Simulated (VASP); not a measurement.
# HoTl3: vacancies and antisites compared, part 5 of 6

Aim: formation energies of the vacancies and antisites of HoTl3, in the two limits of its composition. The start is a cell from a database of measured crystal structures.

VASP 6.6.1, plane waves and PAW; the level of theory is named at each step.

Still holding for the runs below: The data set Ho_3 holds the 4f electrons frozen in the core, so no f bands or f moments appear.

So far, formation energy of the neutral defect (eV): step 7 (this defect's formation energies, 31 atoms, defect vacancy …) 2.01.

## (8) The defect cell, 31 atoms, defect Tl vacancy

This step: PBEsol, 4f electrons in the core; plane waves and PAW (Tl, Ho_3) (VASP 6.6.1).

System of this step: Ho8Tl23. The cell holds 31 atoms: 23 Tl and 8 Ho. Its edges and angles: a = 9.332 Å, b = 9.332 Å, c = 9.332 Å, α = 90.0°, β = 90.0°, γ = 90.0°. It derives from HoTl3. Nearest the centre at fractional (0.250, 0.250, 0.000): Tl8 at 3.30 Å, Tl11 at 3.30 Å, Tl10 at 3.30 Å, Tl9 at 3.30 Å, Tl16 at 3.30 Å, Ho24 at 3.30 Å, Tl20 at 3.30 Å, Tl17 at 3.30 Å.

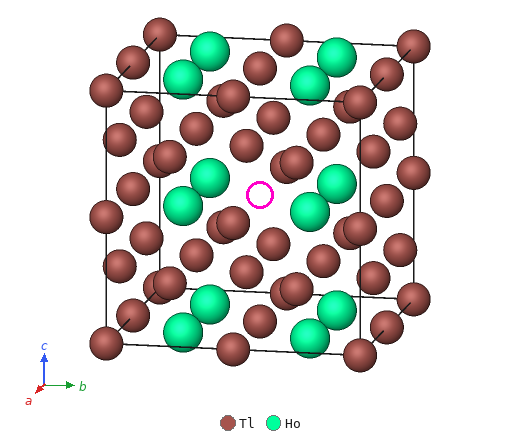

The cell of this step (thallium brown, holmium green). A ring marks the centre wherever it is empty. Some periodic images of atoms are drawn too.

INCAR

```
SYSTEM = Ho8Tl23
PREC = Normal
ENCUT = 300
EDIFF = 1E-05
NELM = 120
ISMEAR = 1
SIGMA = 0.2
LREAL = Auto
ALGO = Fast
GGA = PS
LORBIT = 11
LWAVE = .FALSE.
LCHARG = .TRUE.
KPAR = 4
NCORE = 2
IBRION = 2
NSW = 50
ISIF = 2
EDIFFG = -0.03
POTIM = 0.4
MAXMIX = 40
ISYM = 2
```

POSCAR

```
Ho8Tl23
1.0
    9.3320000000      0.0000000000      0.0000000000
    0.0000000000      9.3320000000      0.0000000000
    0.0000000000      0.0000000000      9.3320000000
Tl Ho
23 8
Direct
    0.2500000000      0.2500000000      0.5000000000
    0.2500000000      0.7500000000      0.0000000000
    0.2500000000      0.7500000000      0.5000000000
    0.7500000000      0.2500000000      0.0000000000
    0.7500000000      0.2500000000      0.5000000000
    0.7500000000      0.7500000000      0.0000000000
    0.7500000000      0.7500000000      0.5000000000
    0.2500000000      0.0000000000      0.2500000000
    0.2500000000      0.0000000000      0.7500000000
    0.2500000000      0.5000000000      0.2500000000
    0.2500000000      0.5000000000      0.7500000000
    0.7500000000      0.0000000000      0.2500000000
    0.7500000000      0.0000000000      0.7500000000
    0.7500000000      0.5000000000      0.2500000000
    0.7500000000      0.5000000000      0.7500000000
    0.0000000000      0.2500000000      0.2500000000
    0.0000000000      0.2500000000      0.7500000000
    0.0000000000      0.7500000000      0.2500000000
    0.0000000000      0.7500000000      0.7500000000
    0.5000000000      0.2500000000      0.2500000000
    0.5000000000      0.2500000000      0.7500000000
    0.5000000000      0.7500000000      0.2500000000
    0.5000000000      0.7500000000      0.7500000000
    0.0000000000      0.0000000000      0.0000000000
    0.0000000000      0.0000000000      0.5000000000
    0.0000000000      0.5000000000      0.0000000000
    0.0000000000      0.5000000000      0.5000000000
    0.5000000000      0.0000000000      0.0000000000
    0.5000000000      0.0000000000      0.5000000000
    0.5000000000      0.5000000000      0.0000000000
    0.5000000000      0.5000000000      0.5000000000
```

KPOINTS

```
Automatic mesh
0
Monkhorst-Pack
3 3 3
0 0 0
```

The projector-augmented-wave data sets are Tl and Ho_3 (PBE family, release 64).

On the command line:

```sh
> mpirun -np 8 vasp_std
```

Log:

```text
[... set-up lines as in an earlier step ...]
 entering main loop
       N       E                     dE             d eps       ncg     rms          rms(c)
DAV:   1     0.940119947697E+03    0.94012E+03   -0.34807E+04  1336   0.878E+02
DAV:   2     0.283591824574E+02   -0.91176E+03   -0.88969E+03  1776   0.374E+02
DAV:   3    -0.100291884329E+03   -0.12865E+03   -0.12467E+03  1832   0.147E+02
DAV:   4    -0.108774807942E+03   -0.84829E+01   -0.81277E+01  1768   0.365E+01
DAV:   5    -0.109407400725E+03   -0.63259E+00   -0.61098E+00  1816   0.100E+01    0.473E+01
RMM:   6    -0.108417386457E+03    0.99001E+00   -0.66933E-01  1422   0.426E+00    0.284E+01
RMM:   7    -0.107971313241E+03    0.44607E+00   -0.19709E+00  1559   0.446E+00    0.113E+00
RMM:   8    -0.107974752435E+03   -0.34392E-02   -0.31085E-01  1577   0.189E+00    0.287E-01
RMM:   9    -0.107985682846E+03   -0.10930E-01   -0.12559E-01  1735   0.820E-01    0.248E-01
RMM:  10    -0.107989766851E+03   -0.40840E-02   -0.50746E-02  1691   0.485E-01    0.144E-01
RMM:  11    -0.107992624969E+03   -0.28581E-02   -0.32962E-02  1662   0.288E-01    0.635E-02
RMM:  12    -0.107994265106E+03   -0.16401E-02   -0.17161E-02  1573   0.202E-01    0.448E-02
RMM:  13    -0.107995639672E+03   -0.13746E-02   -0.13884E-02  1419   0.133E-01    0.538E-02
RMM:  14    -0.107996466327E+03   -0.82666E-03   -0.79397E-03  1221   0.106E-01    0.137E-01
RMM:  15    -0.107997031348E+03   -0.56502E-03   -0.63281E-03  1217   0.962E-02    0.538E-02
RMM:  16    -0.107997379146E+03   -0.34780E-03   -0.34791E-03  1137   0.655E-02    0.548E-02
RMM:  17    -0.107997670349E+03   -0.29120E-03   -0.29313E-03  1045   0.595E-02    0.523E-02
RMM:  18    -0.107997841182E+03   -0.17083E-03   -0.17000E-03   993   0.429E-02    0.564E-02
RMM:  19    -0.107997981939E+03   -0.14076E-03   -0.14116E-03   932   0.340E-02    0.586E-02
RMM:  20    -0.107998068566E+03   -0.86627E-04   -0.85875E-04   901   0.283E-02    0.568E-02
RMM:  21    -0.107998138766E+03   -0.70200E-04   -0.70365E-04   857   0.242E-02    0.570E-02
RMM:  22    -0.107998190491E+03   -0.51725E-04   -0.45142E-04   819   0.219E-02    0.788E-02
RMM:  23    -0.107998223437E+03   -0.32946E-04   -0.35204E-04   800   0.200E-02    0.723E-02
RMM:  24    -0.107998248543E+03   -0.25107E-04   -0.23812E-04   731   0.145E-02    0.713E-02
RMM:  25    -0.107998266428E+03   -0.17884E-04   -0.18152E-04   714   0.167E-02    0.690E-02
RMM:  26    -0.107998280341E+03   -0.13913E-04   -0.12720E-04   590   0.103E-02    0.699E-02
RMM:  27    -0.107998283721E+03   -0.33799E-05   -0.97047E-05   610   0.129E-02
   1 F= -.10799828E+03 E0= -.10800602E+03  d E =-.107998E+03
 curvature:   0.00 expect dE= 0.000E+00 dE for cont linesearch  0.000E+00
 trial: gam= 0.00000 g(F)=  0.429E-01 g(S)=  0.000E+00 ort = 0.000E+00 (trialstep = 0.100E+01)
 search vector abs. value=  0.429E-01
 bond charge predicted
       N       E                     dE             d eps       ncg     rms          rms(c)
DAV:   1    -0.108034630335E+03   -0.36350E-01   -0.29674E-01  1332   0.238E+00    0.274E-01
RMM:   2    -0.108039094498E+03   -0.44642E-02   -0.40055E-02  1426   0.106E+00    0.847E-01
RMM:   3    -0.108059227563E+03   -0.20133E-01   -0.71140E-02  1589   0.760E-01    0.223E+00
RMM:   4    -0.108052255698E+03    0.69719E-02   -0.10756E-02  1520   0.363E-01    0.273E+00
RMM:   5    -0.108038112649E+03    0.14143E-01   -0.24738E-02  1612   0.453E-01    0.116E+00
RMM:   6    -0.108038437394E+03   -0.32474E-03   -0.11372E-02  1640   0.186E-01    0.274E-01
RMM:   7    -0.108038503578E+03   -0.66184E-04   -0.20462E-03  1534   0.142E-01    0.242E-01
RMM:   8    -0.108038633550E+03   -0.12997E-03   -0.88541E-04  1302   0.124E-01    0.525E-01
RMM:   9    -0.108038557112E+03    0.76438E-04   -0.45647E-04  1278   0.523E-02    0.440E-01
RMM:  10    -0.108038544699E+03    0.12414E-04   -0.14918E-04  1084   0.602E-02    0.365E-01
RMM:  11    -0.108038548283E+03   -0.35848E-05   -0.17738E-04  1169   0.548E-02    0.132E-01
RMM:  12    -0.108038529793E+03    0.18490E-04   -0.70782E-05   928   0.480E-02    0.840E-02
RMM:  13    -0.108038527503E+03    0.22902E-05   -0.38134E-05   742   0.301E-02
   2 F= -.10803853E+03 E0= -.10804574E+03  d E =-.402438E-01
[...]
3 F= -.10812740E+03 E0= -.10813256E+03  d E =-.129117E+00
[...]
4 F= -.10816065E+03 E0= -.10816126E+03  d E =-.162363E+00
[...]
5 F= -.10817132E+03 E0= -.10817337E+03  d E =-.173037E+00
[...]
6 F= -.10818399E+03 E0= -.10818630E+03  d E =-.126667E-01
[...]
7 F= -.10820205E+03 E0= -.10820530E+03  d E =-.307322E-01
[...]
8 F= -.10820766E+03 E0= -.10821075E+03  d E =-.560419E-02
 trial-energy change:   -0.005604  1 .order   -0.005439   -0.007272   -0.003605
 step:   6.4314(harm=  7.6102)  dis= 0.01456  next Energy=  -108.208928 (dE=-0.687E-02)
 bond charge predicted
       N       E                     dE             d eps       ncg     rms          rms(c)
DAV:   1    -0.108203740366E+03    0.39107E-02   -0.65630E-01  1624   0.484E+00    0.268E-01
RMM:   2    -0.108207908929E+03   -0.41686E-02   -0.43111E-02  1702   0.766E-01    0.649E-02
RMM:   3    -0.108209045900E+03   -0.11370E-02   -0.10353E-02  1713   0.324E-01    0.138E-02
RMM:   4    -0.108209326244E+03   -0.28034E-03   -0.25761E-03  1693   0.184E-01    0.408E-02
RMM:   5    -0.108209421695E+03   -0.95452E-04   -0.97619E-04  1596   0.107E-01    0.407E-02
RMM:   6    -0.108209469811E+03   -0.48115E-04   -0.49793E-04  1427   0.737E-02    0.437E-02
RMM:   7    -0.108209486775E+03   -0.16964E-04   -0.20803E-04  1169   0.474E-02    0.363E-02
RMM:   8    -0.108209498784E+03   -0.12009E-04   -0.14054E-04  1024   0.420E-02    0.359E-02
RMM:   9    -0.108209504381E+03   -0.55972E-05   -0.70111E-05   893   0.299E-02
   9 F= -.10820950E+03 E0= -.10821249E+03  d E =-.745106E-02
 curvature:  -4.47 expect dE=-0.409E-03 dE for cont linesearch -0.160E-03
 trial: gam=-0.09039 g(F)=  0.914E-04 g(S)=  0.000E+00 ort = 0.298E-03 (trialstep = 0.436E+01)
 search vector abs. value=  0.577E-04
 reached required accuracy - stopping structural energy minimisation
```

Wall time 2.5 min (8 MPI ranks of AMD EPYC 9R45, shared host); peak memory 2 GiB; 20 min of CPU time.

OUTCAR, selected parts (step 8):

```text
   k-points           NKPTS =      6   k-points in BZ     NKDIM =      6   number of bands    NBANDS=     86

   NELECT =     141.0000    total number of electrons

 E-fermi :   4.7843

 k-point     1 :       0.0000    0.0000    0.0000
  band No.  band energies     occupation
    ...
     67       4.3256      2.00554
     68       4.6573      1.87015
     69       4.7142      1.55420
     70       4.7142      1.55420
     71       4.7563      1.23378
     72       4.9063      0.15068
     73       4.9063      0.15068
     74       5.9638     -0.00000
     75       5.9638     -0.00000
     76       5.9880     -0.00000
    ...

  Total       -4.2040616     -4.2040616     -5.1159308     -0.0000000     -0.0000000     -0.0000000
  in kB       -8.2881093     -8.2881093    -10.0858163     -0.0000000     -0.0000000     -0.0000000
  external PRESSURE =      -8.8873449 kB  Pullay stress =       0.0000000 kB

 POSITION                                       TOTAL-FORCE (eV/Angst)
 -----------------------------------------------------------------------------------
      2.33300      2.33300      4.66600        -0.000000      0.000000     -0.000000
      2.33300      6.99900      0.00000        -0.000000      0.000000     -0.000000
      2.33300      6.99900      4.66600        -0.000000      0.000000     -0.000000
      6.99900      2.33300      0.00000        -0.000000      0.000000     -0.000000
      6.99900      2.33300      4.66600        -0.000000      0.000000     -0.000000
      6.99900      6.99900      0.00000        -0.000000      0.000000     -0.000000
      6.99900      6.99900      4.66600        -0.000000      0.000000     -0.000000
      2.33300      0.08757      2.22601        -0.000000     -0.000772     -0.006396
      2.33300      0.08757      7.10599        -0.000000     -0.000772      0.006396
      2.33300      4.57843      2.22601        -0.000000      0.000772     -0.006396
      2.33300      4.57843      7.10599        -0.000000      0.000772      0.006396
      6.99900      0.03079      2.35562        -0.000000     -0.008189      0.008112
      6.99900      0.03079      6.97638        -0.000000     -0.008189     -0.008112
      6.99900      4.63521      2.35562        -0.000000      0.008189      0.008112
      6.99900      4.63521      6.97638        -0.000000      0.008189     -0.008112
      0.08757      2.33300      2.22601        -0.000772      0.000000     -0.006396
      0.08757      2.33300      7.10599        -0.000772      0.000000      0.006396
      0.03079      6.99900      2.35562        -0.008189      0.000000      0.008112
      0.03079      6.99900      6.97638        -0.008189      0.000000     -0.008112
      4.57843      2.33300      2.22601         0.000772      0.000000     -0.006396
      4.57843      2.33300      7.10599         0.000772      0.000000      0.006396
      4.63521      6.99900      2.35562         0.008189      0.000000      0.008112
      4.63521      6.99900      6.97638         0.008189      0.000000     -0.008112
      9.28774      9.28774      0.00000        -0.000060     -0.000060     -0.000000
[...]
-----------------------------------------------------------------------------------
    total drift:                               -0.000000     -0.000000     -0.000000

  FREE ENERGIE OF THE ION-ELECTRON SYSTEM (eV)
  ---------------------------------------------------
  free  energy   TOTEN  =      -108.2095043812 eV

  energy  without entropy=     -108.2184510607  energy(sigma->0) =     -108.21248661

[... 5 parts as in an earlier step ...]

[... 12 further parts left out ...]
```

The run keeps the 16 symmetry operations of its start, so it cannot find a distortion of lower symmetry.

Relaxation path:

```
step  energy less that of the first step (eV)  largest force (eV/Å)
   1                                   0.0000                0.3666
   2                                  -0.0402                0.3188
   3                                  -0.1291                0.1839
   4                                  -0.1624                0.1778
   5                                  -0.1730                0.1346
   6                                  -0.1857                0.1119
   7                                  -0.2038                0.0671
   8                                  -0.2094                0.0340
   9                                  -0.2112                0.0156
```

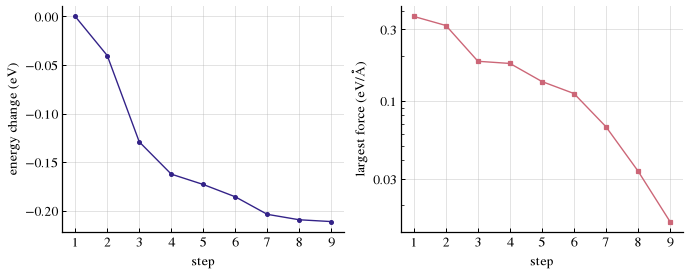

Energy and largest force along the relaxation.

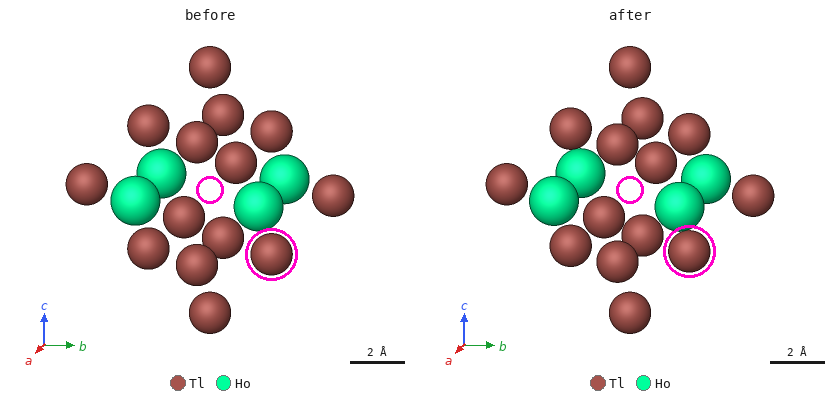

Before and after: the atoms that start within 5 Å of the centre. Tl11, which moves most, is ringed if it is among them. A ring with no atom in it marks the empty centre.

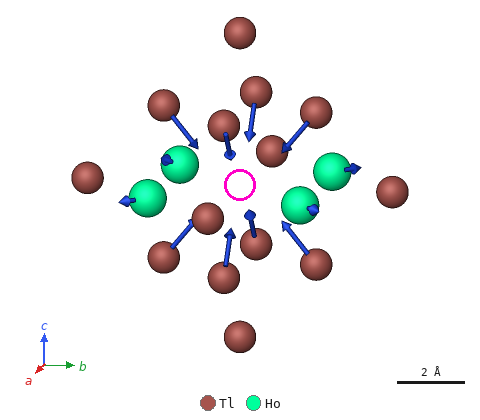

Displacements in the relaxation near the centre, exaggerated; the longest in the cell stands for 0.14 Å. A ring marks the centre wherever it is empty.

The atoms that moved most (Å):

| atom | dx | dy | dz | length |
| --- | --- | --- | --- | --- |
| Tl11 | 0.000 | -0.088 | 0.107 | 0.138 |
| Tl21 | -0.088 | 0.000 | 0.107 | 0.138 |
| Tl17 | 0.088 | 0.000 | 0.107 | 0.138 |
| Tl9 | 0.000 | 0.088 | 0.107 | 0.138 |
| Tl16 | 0.088 | 0.000 | -0.107 | 0.138 |
| Tl20 | -0.088 | 0.000 | -0.107 | 0.138 |
| Tl8 | 0.000 | 0.088 | -0.107 | 0.138 |
| Tl10 | 0.000 | -0.088 | -0.107 | 0.138 |

The relaxed structure:

```xyz
31
Lattice="9.3320 0.0000 0.0000 0.0000 9.3320 0.0000 0.0000 0.0000 9.3320" Properties=species:S:1:pos:R:3 pbc="T T T"
Tl    2.3330    2.3330    4.6660
Tl    2.3330    6.9990    0.0000
Tl    2.3330    6.9990    4.6660
Tl    6.9990    2.3330    0.0000
Tl    6.9990    2.3330    4.6660
Tl    6.9990    6.9990    0.0000
Tl    6.9990    6.9990    4.6660
Tl    2.3330    0.0876    2.2260
Tl    2.3330    0.0876    7.1060
Tl    2.3330    4.5784    2.2260
Tl    2.3330    4.5784    7.1060
Tl    6.9990    0.0308    2.3556
Tl    6.9990    0.0308    6.9764
Tl    6.9990    4.6352    2.3556
Tl    6.9990    4.6352    6.9764
Tl    0.0876    2.3330    2.2260
Tl    0.0876    2.3330    7.1060
Tl    0.0308    6.9990    2.3556
Tl    0.0308    6.9990    6.9764
Tl    4.5784    2.3330    2.2260
Tl    4.5784    2.3330    7.1060
Tl    4.6352    6.9990    2.3556
Tl    4.6352    6.9990    6.9764
Ho   -0.0443   -0.0443    0.0000
Ho    0.0330    0.0330    4.6660
Ho   -0.0443    4.7103    0.0000
Ho    0.0330    4.6330    4.6660
Ho    4.7103   -0.0443    0.0000
Ho    4.6330    0.0330    4.6660
Ho    4.7103    4.7103    0.0000
Ho    4.6330    4.6330    4.6660
```

Numbers from this step:

```
electronic cycles       : 129
electrons               : 141
free energy (TOTEN)     : -108.2095 eV
energy at zero smearing : -108.2125 eV
Fermi energy            : 4.784 eV
```

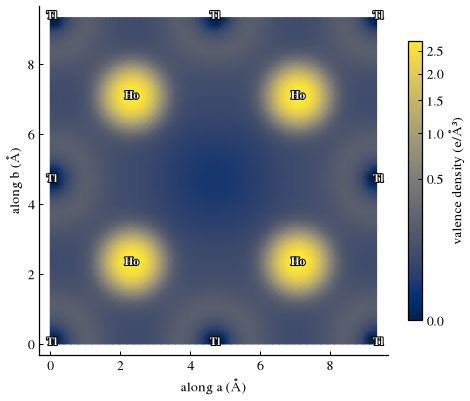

Valence density in the ab plane at fractional z = 0.000, through the centre, with atoms of Tl and Ho within 0.45 Å of it. It is the smooth field of the valence electrons, not physical close to the nuclei. The colour scale is stretched toward low values.

The run ended after 9 ionic steps, 0.211 eV below its first step, once the forces on the free atoms met EDIFFG = -0.03.

The 12 first neighbours (Ho and Tl) lie 3.30 Å from the site in the perfect crystal and 3.23 Å on average after the relaxation (-2.1 %, spread from 3.16 to 3.36 Å).

## (9) Energies of this defect, 31 atoms, defect vacancy, element Tl

This step: point defect, PBEsol; plane waves and PAW (VASP 6.6.1).

Derived from the runs above.

Numbers from this step:

```yaml
formation_energy_of_the_neutral_defect: 0.9994 eV
```

Formation energy:

```
formation energy (eV)  largest move (Å)
               0.9994            0.1383
```

The formation energy is the energy of the relaxed defect cell less that of the perfect cell, with each removed atom booked to its reference and each added atom taken from it.

References, in eV an atom: Ho -4.942 (crystal P6_3/mmc) and Tl -2.639 (crystal P6_3/mmc). They were run at the supercell's cutoff and functional, without U, and count each element from its own phase.

(Continued in part 6 of 6.)

[Lines on the potential files, build, host, timing and source positions are cut from VASP's logs without a mark.]

[Logs are printed without paths, hosts, clocks, repeated set-up lines and the standing remarks that a program may print on its own settings, such as how far it seeks lower states.]

[Hosts, paths, dates, database ids (printed as entryN), source tags and the programs' standing remarks are cut or masked in the printed files.]

[Runs that stopped without an error message from VASP are left out.]

[In band tables of VASP the shares of atoms and orbitals are scaled to a sum of 1 inside the atoms' spheres.]
